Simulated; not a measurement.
# CdPSe₃ monolayer: how its atoms lie

CdPSe₃ monolayer; a = 6.397 Å in the plane. This is the relaxed structure, by PBEsol with D3(BJ) dispersion.

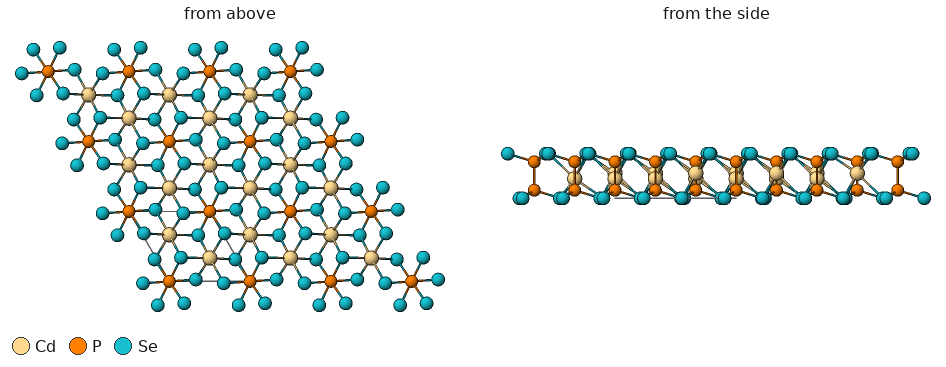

From bottom to top the planes hold Se, P, Cd, Cd, P, Se, and the layer measures 3.53 Å from the lowest to the highest nuclei. Each Cd has six Se neighbours, 2.76–2.84 Å away, at the corners of a distorted octahedron. Each P has three Se and one P neighbours, 2.19–2.26 Å away, at the corners of a tetrahedron. Seen from above, the upper and lower neighbours of Cd show at different places, turned by about 60°, which tells the octahedron from a prism.

Measured cost: 2.8 min on 4 threads of Arm Neoverse V1, shared host (cell relaxation, PBEsol-D3(BJ), CdPSe3, 10 atoms, k-mesh 6×6×1, cutoff 420 eV).
